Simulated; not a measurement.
# InP: field-gradient calculation

The run: field-gradient calculation of InP (Fm-3m, 2 atoms in the cell). Method and program: DFT, PBE, plane waves, PAW, spin-polarised.

Figures and captions count atoms from 1; the log counts them from 0 in places.

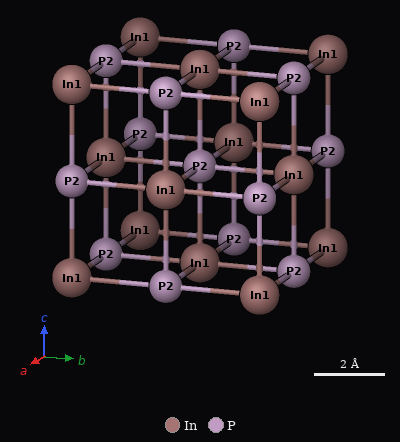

Figure 1. The structure (ball-and-stick view of the cell 4 times as large as that of the calculation, set on its symmetry axes, seen slightly off an axis; atoms are numbered from 1 in the order of the input).

**The input**
```yaml
crystal:
  lattice:
    - [0.0, 2.855, 2.855]
    - [2.855, 0.0, 2.855]
    - [2.855, 2.855, 0.0]
  atoms:
    - { symbol: In, position: [0.0, 0.0, 0.0], spin: 0.2 }
    - { symbol: P, position: [0.5, 0.5, 0.5], spin: 0.2 }
kpoints:
  mp_grid: { grid: [8, 8, 8] }
scf:
  occupations: { method: fermi_dirac, width: 0.05 }
  initial_density: { chi_scale: 0.1 }
hamiltonian:
  xc: pbe
  pseudopotentials: { kind: paw, frozen_core: stored }
output:
  forces: true
  stress: true
  populations: true
  efg: { quadrupole_moments_barn: { In: 0.772 } }
magnetization:
  spin_polarized: true
```

Hardware: 1 thread of AMD EPYC (Zen 4), 64 GiB of memory available, shared host.

Run as:
```bash
dft run input.yaml --threads 1 --pin off --max-ram 3072MiB --backend cpu --events-out ev --progress --plain --runs-dir out
```

**The program's output**
```
In: output.efg is read without spin–orbit coupling, which moves field gradients at and beside such atoms by some per cent and up to a factor of two; PAW files take it under magnetization.noncollinear and magnetization.spin_orbit
Engine: dft, x86_64-unknown-linux-gnu
Pseudopotentials: kind: paw
Pseudopotential: In, paw, valence charge 13, recommended cutoff 420 eV (normal), In.paw
Pseudopotential: P, paw, valence charge 5, recommended cutoff 420 eV (normal), P.paw
Functional definition: PBE
  parameter kappa = 0.804
  parameter beta = 0.06672455060314922
  exchange = pbe_x(kappa = kappa, mu = beta*pi^2/3)
  correlation = pbe_c(beta = beta)
Crystal: 2 atoms, lattice volume = 46.542 Å³
Basis set: ecut = 420 eV, 941 PW (Γ), exchange–correlation on 54×54×54 points (8 copies of the dense FFT grid, shifted against one another)
Bands: 14, of which v1, the nominal top of the filled ones, is band 9 counted from 1 (8 counted from 0)
Symmetry: 48 space group operations
Space group: Fm-3m (ITA 225), of the structure as read, at distance tolerance 3.6e-5 Å
Magnetic group: BNS 225.116 (UNI 1618), of the structure as read, at distance tolerance 3.6e-5 Å
k-points: 29 of 512
Non-local potential: In, projectors of the file, l = 0: 2, l = 1: 2, l = 2: 2, l = 3: 2
Non-local potential: P, projectors of the file, l = 0: 2, l = 1: 2, l = 2: 2
PAW form: soft (Blöchl's): semilocal exchange-correlation on the pseudo side does not see the compensation charge
PAW one-centre angular grid: In, 590 points (default); XC on 64 Gauss nodes
PAW one-centre angular grid: P, 110 points (default); XC on 64 Gauss nodes
Initial density: superposition of atomic densities (chi_scale 0.1, normalization cell)
Starting moments: Σ|m| = 0.4 μB on 2 of 2 sites
Initial wavefunctions: pseudopotential atomic-orbital guess
Functional: x = pbe(κ = 0.804, μ = 0.2195149727645171), c = pbe(β = 0.06672455060314922)
SCF iter   1: F=—  HF=-6353.736811 eV  |F-HF|=—  |Δ(HF+E_count)|=         —  Δρ=1.89e-2 (↑1.89e-2 ↓1.80e-2)  dr2=1.05e0  dr2_m=2.51e-2  M=0.081 μB ∫|m|=0.093 μB  β_m=0.30  ethr=3.10e-3  ⟨swp⟩=6.2  Hψ=4955  notcnv=0
preconditioner: auto → Kerker (q_TF=auto, 2.329 Å⁻¹)  [metal: Δε(μ)=0.057 eV  Ē_g=14.559 eV  σ=0.050 eV  W_gap=0.26  n_scr=14 (ndim 8)  ℏωp=23.1 eV  f_vac=0.000  D(μ)=0.96/eV (n_scr^D=8)]
spin=Collinear: Kerker preconditioning applied to the charge; magnetization (m = ρ↑ − ρ↓) channel mixes plain (no charge-response kernel on spin).
SCF iter   2: F=—  HF=-6353.568289 eV  |F-HF|=—  |Δ(HF+E_count)|=   1.69e-1  Δρ=1.34e-2 (↑1.34e-2 ↓1.33e-2)  dr2=5.13e-1  dr2_m=1.27e-2  M=0.071 μB ∫|m|=0.079 μB  β_m=0.30  ethr=3.10e-3  ⟨swp⟩=2.0  Hψ=1468  notcnv=0  defer=32
SCF iter   3: F=—  HF=-6353.443260 eV  |F-HF|=—  |Δ(HF+E_count)|=   1.25e-1  Δρ=6.08e-3 (↑4.63e-3 ↓6.08e-3)  dr2=1.58e-2  dr2_m=6.17e-3  M=0.084 μB ∫|m|=0.084 μB  β_m=0.30  ethr=2.85e-3  ⟨swp⟩=3.4  Hψ=1487  notcnv=0  defer=33
SCF iter   4: F=—  HF=-6353.437358 eV  |F-HF|=—  |Δ(HF+E_count)|=   5.90e-3  Δρ=3.37e-3 (↑3.37e-3 ↓3.24e-3)  dr2=4.82e-3  dr2_m=3.29e-3  M=0.069 μB ∫|m|=0.070 μB  β_m=0.30  ethr=8.80e-5  ⟨swp⟩=2.1  Hψ=1917  notcnv=0  defer=34
SCF iter   5: F=—  HF=-6353.438220 eV  |F-HF|=—  |Δ(HF+E_count)|=   8.62e-4  Δρ=2.62e-3 (↑2.62e-3 ↓1.63e-3)  dr2=7.47e-4  dr2_m=1.76e-3  M=0.060 μB ∫|m|=0.060 μB  β_m=0.30  ethr=2.68e-5  ⟨swp⟩=2.5  Hψ=1333  notcnv=0  defer=34
SCF iter   6: F=—  HF=-6353.438834 eV  |F-HF|=—  |Δ(HF+E_count)|=   6.14e-4  Δρ=1.62e-3 (↑1.46e-3 ↓1.62e-3)  dr2=2.54e-4  dr2_m=9.78e-4  M=0.051 μB ∫|m|=0.051 μB  β_m=0.30  ethr=4.15e-6  ⟨swp⟩=2.8  Hψ=1307  notcnv=0  defer=34
SCF iter   7: F=—  HF=-6353.439033 eV  |F-HF|=—  |Δ(HF+E_count)|=   1.99e-4  Δρ=1.15e-3 (↑1.13e-3 ↓1.15e-3)  dr2=6.16e-6  dr2_m=5.55e-4  M=0.044 μB ∫|m|=0.044 μB  β_m=0.30  ethr=1.41e-6  ⟨swp⟩=2.3  Hψ=1030  notcnv=0  defer=34
Mixer restart at iter 7: flushing history
spin-set hold released at iteration 7 (site moments contracting): the magnetisation degrees of freedom join the quasi-Newton model from the next iteration; the mixer history was flushed
SCF iter   8: F=—  HF=-6353.439215 eV  |F-HF|=—  |Δ(HF+E_count)|=   1.82e-4  Δρ=8.86e-4 (↑8.69e-4 ↓8.86e-4)  dr2=3.78e-6  dr2_m=3.28e-4  M=0.038 μB ∫|m|=0.038 μB  β_m=0.65  ethr=3.42e-8  ⟨swp⟩=2.2  Hψ=1071  notcnv=0  defer=34
SCF iter   9: F=—  HF=-6353.439619 eV  |F-HF|=—  |Δ(HF+E_count)|=   4.04e-4  Δρ=2.26e-4 (↑2.26e-4 ↓2.25e-4)  dr2=2.04e-7  dr2_m=2.16e-5  M=0.014 μB ∫|m|=0.016 μB  β_m=0.82  ethr=2.10e-8  ⟨swp⟩=3.0  Hψ=1497  notcnv=0  defer=34
SCF iter  10: F=—  HF=-6353.439687 eV  |F-HF|=—  |Δ(HF+E_count)|=   6.82e-5  Δρ=4.49e-5 (↑3.15e-5 ↓4.49e-5)  dr2=2.27e-7  dr2_m=6.13e-7  M=0.002 μB ∫|m|=0.003 μB  β_m=0.91  ethr=1.13e-9  ⟨swp⟩=3.9  Hψ=1691  notcnv=0  defer=34
SCF iter  11: F=—  HF=-6353.439689 eV  |F-HF|=—  |Δ(HF+E_count)|=   2.09e-6  Δρ=7.12e-6 (↑7.12e-6 ↓4.60e-6)  dr2=1.92e-8  dr2_m=1.23e-8  M=0.000 μB ∫|m|=0.000 μB  β_m=0.92  ethr=5.56e-10  ⟨swp⟩=7.4  Hψ=4601  notcnv=0
SCF iter  12: F=—  HF=-6353.439689 eV  |F-HF|=—  |Δ(HF+E_count)|=   4.38e-8  Δρ=2.36e-6 (↑2.36e-6 ↓2.07e-6)  dr2=1.64e-9  dr2_m=1.66e-9  M=0.000 μB ∫|m|=0.000 μB  β_m=0.96  ethr=1.06e-10  ⟨swp⟩=4.0  Hψ=2199  notcnv=0
SCF iter  13: F=—  HF=-6353.439689 eV  |F-HF|=—  |Δ(HF+E_count)|=   8.41e-9  Δρ=6.52e-7 (↑4.37e-7 ↓6.52e-7)  dr2=2.45e-10  dr2_m=5.88e-11  M=0.000 μB ∫|m|=0.000 μB  β_m=0.91  ethr=9.12e-12  ⟨swp⟩=3.7  Hψ=2064  notcnv=0
SCF iter  14: F=-6353.439689 eV  HF=-6353.439689 eV  |F-HF|=4.27e-11  |Δ(HF+E_count)|=  4.28e-10  Δρ=1.15e-7 (↑1.00e-7 ↓1.15e-7)  dr2=2.67e-11  dr2_m=1.87e-13  M=0.000 μB ∫|m|=0.000 μB  ethr=1.36e-12  ⟨swp⟩=2.5  Hψ=1718  notcnv=0
SCF 1 converged in 14 iterations: F = -6353.439689 eV  dr2 = 2.67e-11
  greatest PAW one-centre occupation: 0.982 electrons in one spin orbital (limit 2), on the In atom at site 0 (counted from 0), in its partial waves of l = 2
```

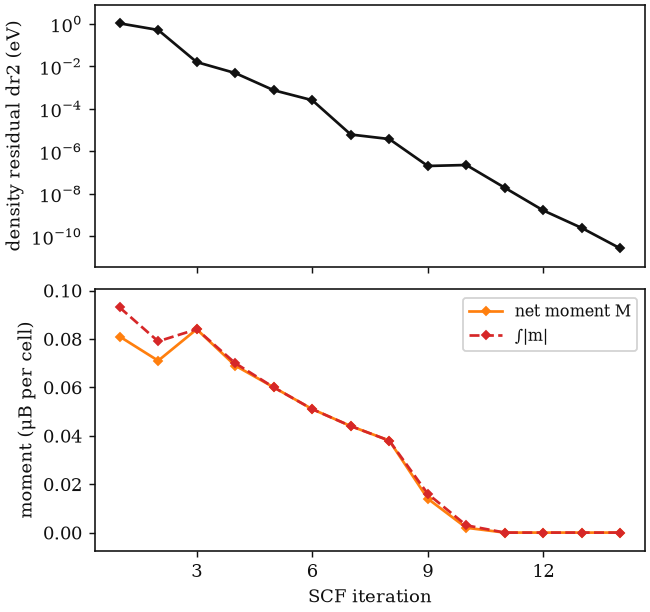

Figure 2. Convergence of the self-consistent field: density residual dr2 and magnetic moment against the SCF iteration. The residual falls almost steadily, with no more than small rises. The net moment stays at 0.0 μB per cell, and ∫|m| falls to zero.

```
WARN: the starting moments were not kept: the SCF closed with an absolute magnetisation of 1.0e-6 μB, where they sum to 0.4 μB in size (2 sites). That is at most 0.1 of that sum. Measured as dr2_m measures the in/out step, that magnetisation stands 1.1e-13 eV from none, at or under the dr2_threshold of 1.0e-7 eV: it is no larger than a step whose dr2_m would equal this threshold. The system may hold no moment; this SCF shows only that its start led to no more than that. To try another start: raise the starting moments (crystal.atoms[].spin, magnetization.per_species, magnetization.initial_magnetization, or on a non-collinear deck that types none of these the spinor_matrix: blocks that start its atoms; where the total moment is fixed, keep their sum and leave initial_magnetization as it is; typed ones take the place of any that the run laid by itself, positive ones on a crystal's lanthanoids without a Hubbard term where scf.initial_density.shell_occupations: [] is typed) or, if the notice of its spin-set hold's release reads "site moments contracting" or "site moments show no strong build", lengthen the hold (scf.mixing.spin_hold: { on: { confirm: 4 } }). Each may lead to a state that holds a moment. A second SCF, from the converged charge density, with the starting moments and any scf.initial_density.shell_occupations laid on it anew, would have followed, and was not run: the deck does not ask for one (magnetization.retry_lost_moments is false, the default). To let it run, set magnetization.retry_lost_moments: true and run the deck again, where that key's refused combinations let it; where memory then withholds it, that run's warning says so.
SCF converged after 14 iterations
Magnetization: 0.0000 μB (9.0000 up, 9.0000 down)
Absolute magnetization: 0.0000 μB (∫|ρ↑−ρ↓|, with the PAW one-centre terms)
Spin contamination: 0.0000 ħ² per cell (⟨S²⟩ above its minimum at these occupations)
Per-site moments (μB) at R_I (Å): [(-1.7839477622306317e-7, 1.1776875), (4.990910271031822e-7, 1.1776875)]
Free energy (F): -6353.439689 eV
Harris-Foulkes:  -6353.439689 eV  (|F-HF|=4.27e-11)
Internal energy: -6353.426053 eV  (E = F + TS)
E sigma→0 (E₀):  -6353.432871 eV
Entropy (-TS):   -0.013636 eV (-6.818 meV/atom)
Fermi energy:    8.001585 eV
--- Per-component energies (eV) ---
  E_band       = -33.431501
  E_kinetic    = 309.045697
  E_local      = -1253.443293  (includes V_loc(G=0)·N_el)
  E_nonlocal   = 401.243895
  E_hartree    = 489.361128
  E_xc         = -274.849804
  E_vxc        = -157.562470  (∫ρ·V_xc dr)
  E_paw        = -4724.618635  (= ΣΔE_a)
  E_vpaw       = -311.437656  (= ΣTr[D̂ρ^β])
  E_aug_tail   = 0.000029  (compensation charges beyond the density's cutoff)
  E_ewald      = -1300.165069
  E_smearing   = -0.013636  (= −TS)
  E_closure    = 0.000000  (closes the sum)
  Σ components = -6353.439689   (vs F -6353.439689, Δ=0.00e0)
--- Forces (eV/Å), atoms counted from 1 ---
  atom   1  In    -0.00000000     0.00000000    -0.00000000
  atom   2  P      0.00000000    -0.00000000     0.00000000
  max |Σ_I F_I| component: 2.27e-30 eV/Å
--- Stress (GPa, compression-positive) ---
       -5.341502      -0.000000      -0.000000
        0.000000      -5.341502       0.000000
       -0.000000      -0.000000      -5.341502
  P = ⅓ Tr σ = -5.3415 GPa (-53.415 kbar)
--- PAW observables at the nuclei: V_zz in 10²¹ V/m², potentials from the cell's mean, atoms counted from 1 ---
  atom   1  In V_zz =    +0.000000   η = 0.0000   by run symmetry: forbidden   C_q = +0.0000 MHz
            electrostatic potential = -7937.405346 V   contact ρ = 1133018.773265 e/Å³   contact ρ_s (e/Å³): all electrons -0.000018, valence -0.000017
  atom   2  P  V_zz =    -0.000000   η = 0.0000   by run symmetry: forbidden
            electrostatic potential = -1496.000278 V   contact ρ = 16026.255952 e/Å³   contact ρ_s (e/Å³): all electrons +0.000003, valence +0.000002
--- Band table (eV; the first three rows and the last of 58) ---
  k-point 0 ↑: bands = ["-6.2107", "-6.2107", "-6.1974", "-6.1974", "-6.1974", "-3.4301", "7.7210", "7.7210", "7.7210", "7.7617", "14.9938", "14.9938", "14.9938", "15.8514"]
  k-point 1 ↑: bands = ["-6.2161", "-6.2161", "-6.1973", "-6.1897", "-6.1897", "-3.2568", "5.8946", "7.7471", "7.7471", "9.3381", "13.9527", "14.3113", "14.3113", "15.5715"]
  k-point 2 ↑: bands = ["-6.2317", "-6.2317", "-6.1980", "-6.1684", "-6.1684", "-2.7610", "4.0522", "7.8373", "7.8373", "10.2835", "12.8266", "12.8266", "12.9741", "16.0938"]
  k-point 28 ↓: bands = ["-6.3662", "-6.2123", "-6.1781", "-6.1781", "-6.1151", "-0.7633", "3.4873", "4.5042", "4.5042", "10.0043", "12.2716", "14.5367", "14.5367", "18.4982"]
--- Löwdin populations: 2 sites ---
  site symbol       q [e]    m [muB]
     0     In     12.7138    -0.0000
     1      P      5.2453     0.0000
  spilling = 0.002270 (of n_electrons = 18.000000)
```

**File populations.tsv**
```
# site	symbol	l	j	q_up	q_dn
# orbitals = lowdin
# n_electrons = 18.000000
# spilling = 0.002270
0	In	0_5S	-	0.587943	0.587943
0	In	1_5P	-	0.774786	0.774786
0	In	2_4D	-	4.994175	4.994175
1	P	0_3S	-	0.787845	0.787845
1	P	1_3P	-	1.834821	1.834820
```

**Key numbers**

```tsv
quantity	value
outcome	converged
space group (tolerance 0.01 Å)	Fm-3m (225)
electrons treated	18
free energy	−6353.4397 eV
Fermi energy	8.002 eV
net moment of the cell	0.00 μB
integrated absolute moment	0.00 μB
pressure	−5.34 GPa
field gradient V_zz (10²¹ V/m²)	zero at all sites
largest force (length of the vector), held atoms and coordinates included	under 0.001 eV/Å
wall time	3.2 s
peak memory	0.38 GiB
```

**Notes**

Settings chosen away from the usual ones: scf.initial_density.chi_scale = 0.1, magnetization = {"spin_polarized": true}. The program warns: the field gradients leave out spin–orbit coupling; some starting moments were not kept. The cell is under a tension of 5.3 GPa at this level, so it is not at its equilibrium volume.
